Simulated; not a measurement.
# BP: from ε₂ to the dielectric constant ε∞

BP in the cubic space group F4̄3m, a = 4.538 Å. The program computed the response with PBE, from independent transitions between the bands, on a mesh of 14 × 14 × 14 k-points, with Gaussian lines of 0.25 eV full width.

By the Kramers–Kronig relation, ε₂ at all energies fixes ε₁ at zero, which with the ions held still is ε∞.

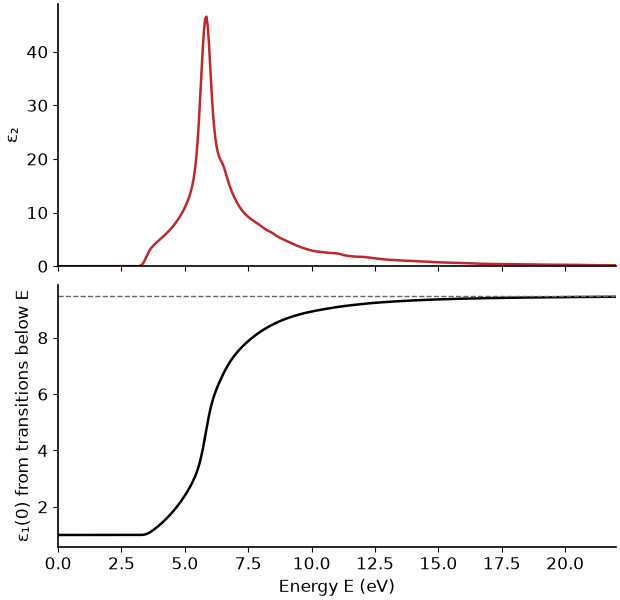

The lower curve adds up the transitions by ε₁(0) = 1 + (2/π) ∫ ε₂(E)/E dE, from zero to the energy on the axis. The dashed line marks where the run's own curve of ε₁ starts, 9.49. Half of what exceeds 1 is reached at 6.0 eV; transitions above 8 eV add 1.27. The integral ends at 9.45, within one per cent of that line. Weighted with E instead of 1/E, the same integral counts electrons: up to 22 eV it comes to 6.7 electrons for each BP.

Without local fields ε∞ as a rule comes out larger than with them. The attraction between electron and hole is left out; it would move strength to lower energies. Since PBE tends to underestimate gaps, a measured ε∞ is probably lower.

The run (SCF and optical response, PBE, BP, 2 atoms, k-mesh 8×8×8, cutoff 420 eV, dense mesh 14×14×14) took 3.2 s on 4 threads of Intel Xeon Platinum 8488C (Sapphire Rapids), shared host.
